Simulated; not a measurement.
C$_{3}$H$_{6}$InN: molecular dynamics

System: C$_{3}$H$_{6}$InN, SMILES C=CC=[N][InH2].
Method: RKS r2SCAN-d4/def2-SVP.

The geometry comes from this level: PBE0-D4/def2-TZVP. Figures and captions count atoms from 1; the log counts them from 0 in places.

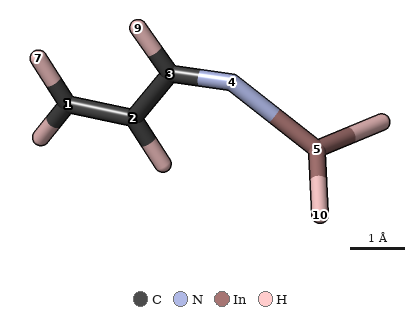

Figure 1. The structure as given in the input (stick view, seen at a tilt; atoms are numbered from 1 in the order of the input). Sticks mark near contacts. Bond lengths as drawn: C–C 1.33 to 1.47 Å, C–H 1.08 to 1.11 Å, C–N 1.25 Å, H–In 1.71 Å and In–N 2.03 Å.

Summary:

- outcome: finished
- mean temperature over the second half: 604 K
- trajectory: 30 steps, 15 fs
- ensemble: nve
- temperature in the input: 1000 K
- time step: 0.5 fs
- potential energy (last step): −9865.5508 eV
- mean-field energy (last step): −9865.4935 eV
- dispersion energy (last step): −0.0573 eV
- SCF solution under orbital rotations (last step): stable
- largest force (length of the vector) (last step): 3.264 eV/Å
- dipole moment (last step): 2.52 D
- hardware: 4 threads of Arm Neoverse V1, 23 GiB of memory available, shared host
- wall time: 68 s (CPU time 4.3 min)
- peak memory: 0.48 GiB

Remarks:

So short a trajectory is not equilibrated.

Input file:
```yaml
crystal:
  periodic: [false, false, false]
  atoms:
    - {symbol: C, position_ang: [-0.262192, -0.992006, 2.114891]}
    - {symbol: C, position_ang: [0.053873, -0.359593, 0.989081]}
    - {symbol: C, position_ang: [-0.799597, -0.391539, -0.204141]}
    - {symbol: N, position_ang: [-0.587027, 0.169323, -1.305821]}
    - {symbol: In, position_ang: [0.777999, 1.345393, -2.238106]}
    - {symbol: H, position_ang: [0.375279, -0.961768, 2.990081]}
    - {symbol: H, position_ang: [-1.181014, -1.565260, 2.191334]}
    - {symbol: H, position_ang: [0.974272, 0.216365, 0.907992]}
    - {symbol: H, position_ang: [-1.719999, -0.988398, -0.068291]}
    - {symbol: H, position_ang: [0.438663, 3.023916, -2.190455]}
    - {symbol: H, position_ang: [1.929754, 0.503566, -3.186554]}
basis:
  gaussian: {orbitals: def2-SVP}
hamiltonian: {xc: {name: r2SCAN}, dispersion: d4}
md: {timestep: 0.5 fs, n_steps: 30, ensemble: nve, temperature: 1000, initial_velocities: maxwell_boltzmann, seed: 217}
```

Launch command:
```bash
dft run in.yaml --threads 4 --pin off --events-out ev --progress --plain --max-ram 10444MiB
```

The program's output:
```
Functional definition: r2SCAN
  name "r2SCAN"
  cite "Furness, Kaplan, Ning, Perdew & Sun, J. Phys. Chem. Lett. 11, 8208 (2020) doi:10.1021/acs.jpclett.0c02405"
  cite "Furness, Kaplan, Ning, Perdew & Sun, J. Phys. Chem. Lett. 11, 9248 (2020) doi:10.1021/acs.jpclett.0c03077"
  parent r2scan
  parameter k0 = 0.174
  parameter k1 = 0.065
  parameter a1 = 4.9479
  exchange = r2scan_x(k0 = k0, k1 = k1, a1 = a1)
  correlation = r2scan_c
1310 factors; their error is unknown
mean field evaluation 1: about -9856.7299 eV, gradient 6.0e1 eV
mean field evaluation 2: about -9807.7186 eV, gradient 1.3e2 eV
mean field evaluation 4: about -9865.7924 eV, gradient 9.5e0 eV
mean field evaluation 8: about -9866.1592 eV, gradient 2.5e-1 eV
mean field evaluation 16: about -9866.1067 eV, gradient 2.3e-3 eV
mean field -9866.10672204 eV, -362.5727345478 hartree, gradient 1.5e-5 eV, S^2 0.000000; 0 other end points of the search recorded, 0 dependent functions left out
the calculation of the forces begins
reference -9866.10673818 eV, -362.5727351408 hartree; 26, 26 occupied and 86, 86 virtual orbitals, 1310 factors
md step     0: t =     0.00 fs  T =  1000.0 K  F+E_penalty+E_count = -9866.16460681 eV  E_kin = 1.163340 eV  conserved = -9865.00126682 eV  (30 SCF iters)
these checks for a lower state are left out or cut short: starts, cluster_reference, orbital_swaps, neighbouring_geometries, increment
1310 factors; their error is unknown
mean field -9866.09815225 eV, -362.5724196136 hartree, gradient 1.1e-5 eV, S^2 0.000000; 0 other end points of the search recorded, 0 dependent functions left out
the calculation of the forces begins
reference -9866.09816838 eV, -362.5724202065 hartree; 26, 26 occupied and 86, 86 virtual orbitals, 1310 factors
md step     1: t =     0.50 fs  T =   993.1 K  F+E_penalty+E_count = -9866.15602754 eV  E_kin = 1.155283 eV  conserved = -9865.00074443 eV  (32 SCF iters, 3 dispersion substeps)
[... from here on the SCF iterations and repeated set-up lines of each step are left out, up to the last step ...]
md step     2: t =     1.00 fs  T =   952.7 K  F+E_penalty+E_count = -9866.10803414 eV  E_kin = 1.108320 eV  conserved = -9864.99971380 eV  (33 SCF iters, 3 dispersion substeps)
md step     3: t =     1.50 fs  T =   891.2 K  F+E_penalty+E_count = -9866.03534641 eV  E_kin = 1.036759 eV  conserved = -9864.99858714 eV  (31 SCF iters, 3 dispersion substeps)
md step     4: t =     2.00 fs  T =   822.8 K  F+E_penalty+E_count = -9865.95483595 eV  E_kin = 0.957182 eV  conserved = -9864.99765352 eV  (34 SCF iters, 3 dispersion substeps)
md step     5: t =     2.50 fs  T =   759.8 K  F+E_penalty+E_count = -9865.88091056 eV  E_kin = 0.883869 eV  conserved = -9864.99704129 eV  (33 SCF iters, 3 dispersion substeps)
md step     6: t =     3.00 fs  T =   710.5 K  F+E_penalty+E_count = -9865.82328198 eV  E_kin = 0.826530 eV  conserved = -9864.99675190 eV  (33 SCF iters, 3 dispersion substeps)
md step     7: t =     3.50 fs  T =   679.0 K  F+E_penalty+E_count = -9865.78668709 eV  E_kin = 0.789956 eV  conserved = -9864.99673149 eV  (33 SCF iters, 3 dispersion substeps)
md step     8: t =     4.00 fs  T =   665.9 K  F+E_penalty+E_count = -9865.77158613 eV  E_kin = 0.774664 eV  conserved = -9864.99692208 eV  (33 SCF iters, 3 dispersion substeps)
md step     9: t =     4.50 fs  T =   668.5 K  F+E_penalty+E_count = -9865.77500647 eV  E_kin = 0.777715 eV  conserved = -9864.99729132 eV  (33 SCF iters, 3 dispersion substeps)
md step    10: t =     5.00 fs  T =   681.9 K  F+E_penalty+E_count = -9865.79114662 eV  E_kin = 0.793336 eV  conserved = -9864.99781062 eV  (33 SCF iters, 3 dispersion substeps)
md step    11: t =     5.50 fs  T =   699.3 K  F+E_penalty+E_count = -9865.81197637 eV  E_kin = 0.813554 eV  conserved = -9864.99842247 eV  (32 SCF iters, 3 dispersion substeps)
md step    12: t =     6.00 fs  T =   712.8 K  F+E_penalty+E_count = -9865.82829297 eV  E_kin = 0.829276 eV  conserved = -9864.99901670 eV  (33 SCF iters, 3 dispersion substeps)
md step    13: t =     6.50 fs  T =   715.3 K  F+E_penalty+E_count = -9865.83157125 eV  E_kin = 0.832144 eV  conserved = -9864.99942725 eV  (32 SCF iters, 3 dispersion substeps)
md step    14: t =     7.00 fs  T =   702.4 K  F+E_penalty+E_count = -9865.81656187 eV  E_kin = 0.817088 eV  conserved = -9864.99947382 eV  (33 SCF iters, 3 dispersion substeps)
md step    15: t =     7.50 fs  T =   674.7 K  F+E_penalty+E_count = -9865.78396502 eV  E_kin = 0.784921 eV  conserved = -9864.99904353 eV  (32 SCF iters, 3 dispersion substeps)
md step    16: t =     8.00 fs  T =   639.3 K  F+E_penalty+E_count = -9865.74190124 eV  E_kin = 0.743703 eV  conserved = -9864.99819857 eV  (32 SCF iters, 3 dispersion substeps)
md step    17: t =     8.50 fs  T =   608.0 K  F+E_penalty+E_count = -9865.70457479 eV  E_kin = 0.707311 eV  conserved = -9864.99726362 eV  (33 SCF iters, 3 dispersion substeps)
md step    18: t =     9.00 fs  T =   593.3 K  F+E_penalty+E_count = -9865.68699764 eV  E_kin = 0.690224 eV  conserved = -9864.99677331 eV  (33 SCF iters, 3 dispersion substeps)
md step    19: t =     9.50 fs  T =   601.5 K  F+E_penalty+E_count = -9865.69691285 eV  E_kin = 0.699773 eV  conserved = -9864.99713957 eV  (33 SCF iters, 3 dispersion substeps)
md step    20: t =    10.00 fs  T =   628.1 K  F+E_penalty+E_count = -9865.72888905 eV  E_kin = 0.730654 eV  conserved = -9864.99823507 eV  (33 SCF iters, 3 dispersion substeps)
md step    21: t =    10.50 fs  T =   659.2 K  F+E_penalty+E_count = -9865.76630925 eV  E_kin = 0.766896 eV  conserved = -9864.99941297 eV  (33 SCF iters, 3 dispersion substeps)
md step    22: t =    11.00 fs  T =   679.7 K  F+E_penalty+E_count = -9865.79080360 eV  E_kin = 0.790762 eV  conserved = -9865.00004206 eV  (32 SCF iters, 3 dispersion substeps)
md step    23: t =    11.50 fs  T =   680.5 K  F+E_penalty+E_count = -9865.79164135 eV  E_kin = 0.791680 eV  conserved = -9864.99996118 eV  (33 SCF iters, 3 dispersion substeps)
md step    24: t =    12.00 fs  T =   661.2 K  F+E_penalty+E_count = -9865.76857412 eV  E_kin = 0.769147 eV  conserved = -9864.99942663 eV  (33 SCF iters, 3 dispersion substeps)
md step    25: t =    12.50 fs  T =   627.3 K  F+E_penalty+E_count = -9865.72851610 eV  E_kin = 0.729739 eV  conserved = -9864.99877711 eV  (32 SCF iters, 3 dispersion substeps)
md step    26: t =    13.00 fs  T =   586.6 K  F+E_penalty+E_count = -9865.68065407 eV  E_kin = 0.682444 eV  conserved = -9864.99820996 eV  (33 SCF iters, 3 dispersion substeps)
md step    27: t =    13.50 fs  T =   546.3 K  F+E_penalty+E_count = -9865.63334833 eV  E_kin = 0.635576 eV  conserved = -9864.99777281 eV  (33 SCF iters, 3 dispersion substeps)
md step    28: t =    14.00 fs  T =   512.1 K  F+E_penalty+E_count = -9865.59316300 eV  E_kin = 0.595703 eV  conserved = -9864.99746027 eV  (33 SCF iters, 3 dispersion substeps)
md step    29: t =    14.50 fs  T =   487.8 K  F+E_penalty+E_count = -9865.56477854 eV  E_kin = 0.567499 eV  conserved = -9864.99727923 eV  (33 SCF iters, 3 dispersion substeps)
these checks for a lower state are left out or cut short: starts, cluster_reference, orbital_swaps, neighbouring_geometries, increment
1310 factors; their error is unknown
mean field -9865.49349058 eV, -362.5501987070 hartree, gradient 2.4e-5 eV, S^2 0.000000; 0 other end points of the search recorded, 0 dependent functions left out
the calculation of the forces begins
reference -9865.49350673 eV, -362.5501993005 hartree; 26, 26 occupied and 86, 86 virtual orbitals, 1310 factors
1310 factors; their error is unknown
mean field evaluation 256: about -9855.9689 eV, gradient 6.0e1 eV
mean field -9865.49349058 eV, -362.5501987070 hartree, gradient 3.1e-5 eV, S^2 0.000000; 1 other end points of the search recorded, 0 dependent functions left out
the calculation of the forces begins
reference -9865.49350673 eV, -362.5501993005 hartree; 26, 26 occupied and 86, 86 virtual orbitals, 1310 factors
md step    30: t =    15.00 fs  T =   475.8 K  F+E_penalty+E_count = -9865.55082292 eV  E_kin = 0.553567 eV  conserved = -9864.99725543 eV  (33 SCF iters, 3 dispersion substeps)
```

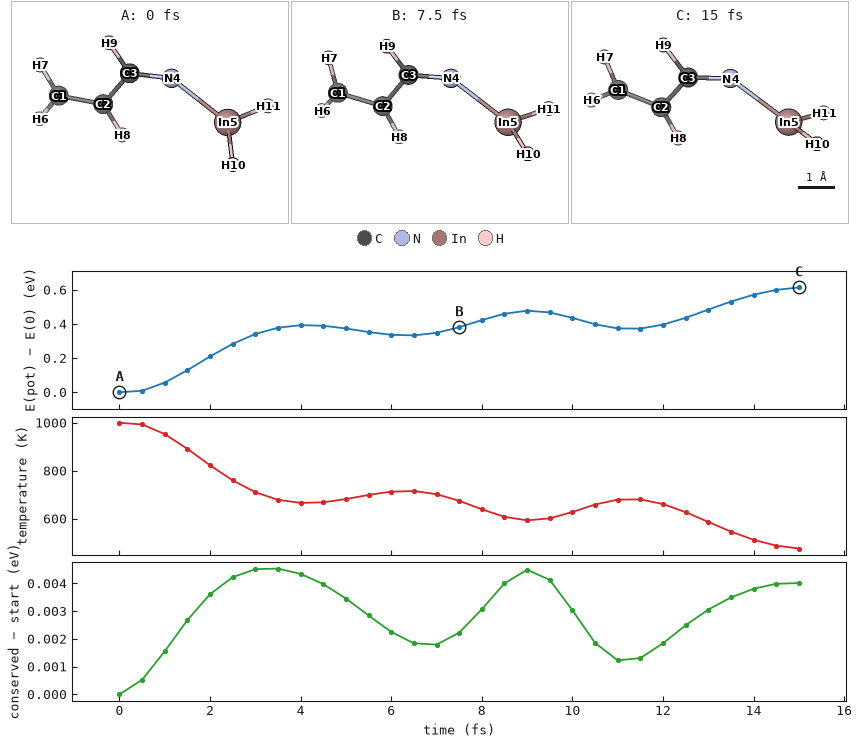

Figure 2. Frames of the molecular dynamics (ball-and-stick, seen at a tilt) above the curves, on which the letters mark them. The trajectory kept here has 31 frames over 15 fs. The temperature starts at 1000 K, ranges from 476 to 1000 K and averages 604 K over the second half. The potential energy ends 0.614 eV above its first value. The conserved quantity stays within 0.0045 eV. After an unweighted best fit of the last frame on the first, the root-mean-square displacement is 0.36 Å, and H10 has moved furthest (0.83 Å).

```
Total energy: -9865.55083907 eV, -362.5523062253 hartree
Atom 0 at    -0.381279    -1.092384     2.068016 Å, force     0.236226    -2.017357     2.554475 eV/Å
Atom 1 at     0.128764    -0.335569     1.094560 Å, force    -0.113913    -0.064952    -0.175149 eV/Å
Atom 2 at    -0.720612    -0.321367    -0.095125 Å, force    -2.260241    -1.016300    -0.105504 eV/Å
Atom 3 at    -0.565979     0.153612    -1.247093 Å, force     0.251065     0.623041    -0.179022 eV/Å
Atom 4 at     0.775417     1.354384    -2.258770 Å, force    -0.657983     0.535670    -0.662717 eV/Å
Atom 5 at     0.101974    -1.478354     3.027698 Å, force    -0.043489     1.124913    -1.116136 eV/Å
Atom 6 at    -1.359711    -1.628950     1.983233 Å, force     0.481773     0.705803    -0.425159 eV/Å
Atom 7 at     1.130428     0.148298     1.086560 Å, force    -0.523664    -0.216904     0.115332 eV/Å
Atom 8 at    -1.746743    -0.957175     0.126224 Å, force     1.933829     1.153389    -0.560951 eV/Å
Atom 9 at     0.201930     2.858723    -3.063627 Å, force     0.128549    -0.508603     0.654130 eV/Å
Atom 10 at     2.076189     0.553691    -2.975597 Å, force     0.567847    -0.318699    -0.099300 eV/Å
Dipole moment:     0.185901    -0.054681     0.488413 e Å
```

Trajectory as extended XYZ (Å, eV, eV/Å), 9 of the 31 frames kept, from step=0 to step=30:
```
11
Properties=species:S:1:pos:R:3:forces:R:3 step=0 time_fs=0.0 energy=-9866.16461 temperature=1000.0
C    -0.2622   -0.9920    2.1149   -0.0815  -0.2036   0.3927
C     0.0539   -0.3596    0.9891   -0.0400   0.1580  -0.4554
C    -0.7996   -0.3915   -0.2041   -0.0041  -0.2006   0.4995
N    -0.5870    0.1693   -1.3058   -0.0190   0.2190  -0.5778
In    0.7780    1.3454   -2.2381    0.2534   0.2012  -0.1316
H     0.3753   -0.9618    2.9901    0.2182   0.0084   0.3038
H    -1.1810   -1.5653    2.1913   -0.3142  -0.1956   0.0258
H     0.9743    0.2164    0.9080    0.3146   0.2064  -0.0527
H    -1.7200   -0.9884   -0.0683   -0.3179  -0.2150   0.0664
H     0.4387    3.0239   -2.1905   -0.0394   0.0690  -0.0120
H     1.9298    0.5036   -3.1866    0.0298  -0.0472  -0.0587
11
Properties=species:S:1:pos:R:3:forces:R:3 step=4 time_fs=2.0 energy=-9865.95484 temperature=822.8
C    -0.2901   -1.0046    2.1100    2.0948   0.2971   1.2004
C     0.0671   -0.3558    1.0029    0.3397   0.3873  -0.3395
C    -0.7844   -0.3829   -0.1880   -1.7525  -1.0180   0.4231
N    -0.5838    0.1661   -1.2966   -0.0262   0.1522  -0.4294
In    0.7772    1.3469   -2.2402    0.5884  -0.5254  -0.4443
H     0.4421   -1.0121    2.9876   -1.3661  -0.1672  -0.8946
H    -1.2034   -1.5575    2.0705   -0.8077  -0.6178   0.5173
H     1.0187    0.2109    0.9482   -0.3117  -0.1363  -0.1000
H    -1.7960   -1.0157   -0.0293    1.6491   0.9488  -0.1884
H     0.4161    2.9814   -2.3316   -0.1541   0.5524   0.0312
H     1.9791    0.4945   -3.1933   -0.2537   0.1269   0.2242
11
Properties=species:S:1:pos:R:3:forces:R:3 step=8 time_fs=4.0 energy=-9865.77159 temperature=665.9
C    -0.3119   -1.0166    2.1086    1.7052  -0.1011   0.5616
C     0.0812   -0.3509    1.0158    0.2566   0.2744  -0.0410
C    -0.7744   -0.3773   -0.1705   -1.8850  -0.8155   0.0750
N    -0.5806    0.1633   -1.2885   -0.0675   0.0587  -0.1815
In    0.7766    1.3483   -2.2424    0.7231  -0.7763  -0.6071
H     0.4604   -1.0684    2.9551   -1.7256  -0.2178  -0.7160
H    -1.2517   -1.5703    1.9693    0.1592  -0.1262   0.9024
H     1.0523    0.2010    0.9845   -0.5856  -0.2480  -0.1603
H    -1.8136   -1.0097    0.0030    2.0177   1.1057  -0.2690
H     0.3880    2.9588   -2.4717   -0.1878   0.6220   0.0472
H     2.0192    0.4901   -3.1917   -0.4103   0.2240   0.3887
11
Properties=species:S:1:pos:R:3:forces:R:3 step=11 time_fs=5.5 energy=-9865.81198 temperature=699.3
C    -0.3247   -1.0257    2.1087    0.5241  -0.3630  -0.7545
C     0.0923   -0.3466    1.0252   -0.2474  -0.0585   0.1802
C    -0.7709   -0.3749   -0.1572   -1.2004  -0.2607  -0.1725
N    -0.5783    0.1613   -1.2828   -0.0868   0.0405  -0.0590
In    0.7763    1.3492   -2.2442    0.6550  -0.6117  -0.6807
H     0.4323   -1.1160    2.9131   -1.0805  -0.2798   0.2385
H    -1.2865   -1.5844    1.9152    0.9162   0.2951   1.1466
H     1.0638    0.1878    1.0079   -0.3809  -0.1084  -0.1904
H    -1.7774   -0.9781    0.0207    1.4667   0.7425  -0.2393
H     0.3622    2.9571   -2.5755   -0.1379   0.3658   0.1086
H     2.0394    0.4922   -3.1812   -0.4280   0.2381   0.4225
11
Properties=species:S:1:pos:R:3:forces:R:3 step=15 time_fs=7.5 energy=-9865.78397 temperature=674.7
C    -0.3405   -1.0387    2.1063   -0.7694  -0.1416  -2.5527
C     0.1062   -0.3411    1.0384   -1.1329  -0.5708   0.3388
C    -0.7688   -0.3719   -0.1400    1.2376   1.2755  -0.6091
N    -0.5755    0.1588   -1.2753   -0.0946   0.0771   0.0161
In    0.7761    1.3501   -2.2468    0.3914  -0.1570  -0.7543
H     0.3641   -1.1897    2.8707    0.3791  -0.4705   1.8744
H    -1.3026   -1.5934    1.8813    0.9938   0.3888   1.1623
H     1.0685    0.1677    1.0327    0.2040   0.2160  -0.1845
H    -1.6880   -0.9156    0.0373   -0.8714  -0.6583   0.0696
H     0.3237    2.9654   -2.7097   -0.0159  -0.1381   0.2774
H     2.0523    0.5027   -3.1534   -0.3219   0.1789   0.3620
11
Properties=species:S:1:pos:R:3:forces:R:3 step=19 time_fs=9.5 energy=-9865.69691 temperature=601.5
C    -0.3581   -1.0521    2.0965    0.6518   0.1628  -1.5846
C     0.1167   -0.3375    1.0526   -1.4022  -0.7097   0.2946
C    -0.7628   -0.3648   -0.1248    3.2397   2.4808  -1.0089
N    -0.5729    0.1564   -1.2679   -0.0711   0.1581   0.0425
In    0.7760    1.3511   -2.2496    0.0182   0.2968  -0.7818
H     0.3047   -1.2800    2.8931    0.2301  -0.2169   1.4011
H    -1.2846   -1.5894    1.8903   -0.1842  -0.1260   0.6723
H     1.0797    0.1551    1.0506    0.4103   0.3113  -0.1242
H    -1.6323   -0.8787    0.0570   -2.9104  -1.8543   0.3985
H     0.2846    2.9687   -2.8332    0.0988  -0.5408   0.4787
H     2.0533    0.5198   -3.1119   -0.0810   0.0380   0.2118
11
Properties=species:S:1:pos:R:3:forces:R:3 step=22 time_fs=11.0 energy=-9865.79080 temperature=679.7
C    -0.3702   -1.0619    2.0856    2.5367  -0.0219   0.5577
C     0.1216   -0.3362    1.0638   -0.9784  -0.4827   0.1677
C    -0.7521   -0.3547   -0.1154    1.4687   1.4266  -0.7228
N    -0.5711    0.1550   -1.2622   -0.0080   0.2643   0.0133
In    0.7759    1.3518   -2.2519   -0.2780   0.5494  -0.7647
H     0.2664   -1.3534    2.9458   -0.5517   0.4147  -0.0945
H    -1.2730   -1.5883    1.9150   -1.2833  -0.5918   0.1700
H     1.0976    0.1531    1.0608    0.0794   0.1261  -0.0535
H    -1.6556   -0.8927    0.0802   -1.2982  -0.8858   0.0513
H     0.2575    2.9586   -2.9142    0.1539  -0.6975   0.6022
H     2.0516    0.5339   -3.0752    0.1589  -0.1014   0.0733
11
Properties=species:S:1:pos:R:3:forces:R:3 step=26 time_fs=13.0 energy=-9865.68065 temperature=586.6
C    -0.3794   -1.0754    2.0731    2.4424  -1.0882   2.4344
C     0.1257   -0.3356    1.0793   -0.2619  -0.1034  -0.0605
C    -0.7345   -0.3377   -0.1047   -1.3009  -0.2787  -0.2970
N    -0.5687    0.1537   -1.2546    0.1106   0.4277  -0.0428
In    0.7758    1.3530   -2.2552   -0.5920   0.6985  -0.7164
H     0.1971   -1.4356    3.0098   -0.7433   1.0755  -1.3179
H    -1.2987   -1.6050    1.9528   -1.0270  -0.2368  -0.2044
H     1.1222    0.1536    1.0729   -0.4711  -0.1726   0.0426
H    -1.7215   -0.9358    0.1113    1.2120   0.6558  -0.4540
H     0.2264    2.9219   -3.0020    0.1750  -0.7090   0.6897
H     2.0554    0.5487   -3.0242    0.4562  -0.2687  -0.0738
11
Properties=species:S:1:pos:R:3:forces:R:3 step=30 time_fs=15.0 energy=-9865.55082 temperature=475.8
C    -0.3813   -1.0924    2.0680    0.2362  -2.0174   2.5545
C     0.1288   -0.3356    1.0946   -0.1139  -0.0650  -0.1751
C    -0.7206   -0.3214   -0.0951   -2.2602  -1.0163  -0.1055
N    -0.5660    0.1536   -1.2471    0.2511   0.6230  -0.1790
In    0.7754    1.3544   -2.2588   -0.6580   0.5357  -0.6627
H     0.1020   -1.4784    3.0277   -0.0435   1.1249  -1.1161
H    -1.3597   -1.6289    1.9832    0.4818   0.7058  -0.4252
H     1.1304    0.1483    1.0866   -0.5237  -0.2169   0.1153
H    -1.7467   -0.9572    0.1262    1.9338   1.1534  -0.5610
H     0.2019    2.8587   -3.0636    0.1285  -0.5086   0.6541
H     2.0762    0.5537   -2.9756    0.5678  -0.3187  -0.0993
```
